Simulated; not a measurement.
# Heat capacity of Si from its phonons

Si, cubic, space group Fd3̄m (No. 227), with a = 5.394 Å. The phonons behind the curve were computed with LDA by density-functional perturbation theory on 4 × 4 × 4 wavevectors (a plane-wave cutoff of 435 eV and 12 × 12 × 12 k-points).

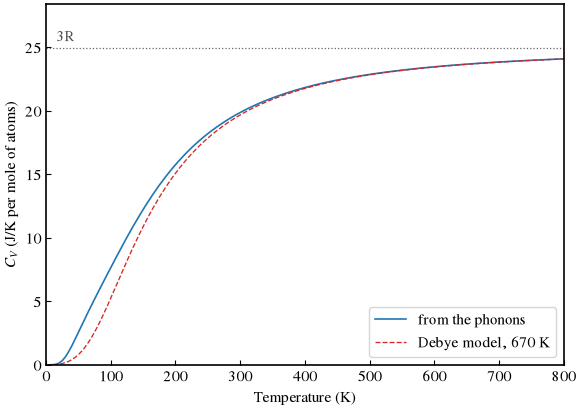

At 300 K the heat capacity is 19.9 J/K per mole of atoms, 80 % of the classical 3R = 24.9. Half of 3R is reached at 153 K and 90 % at 452 K. The highest phonon frequency is 514 cm⁻¹, which corresponds to 739 K: far below that temperature the stiffest modes are hardly excited. The dashed line is a Debye model with 670 K, taken from the second moment of the spectrum. It departs most near 80 K, where it is 2.6 J/K lower than the sum over the computed modes. All of this is harmonic, at constant volume.

The crystal structure behind this run, an ordinary form of Si, was measured under non-ambient conditions.

The run (DFPT phonons, LDA, Si, 2 atoms, k-mesh 12×12×12, cutoff 435.4 eV, q-mesh 4×4×4) took 52 s on 4 threads of Arm Neoverse V1, shared host.
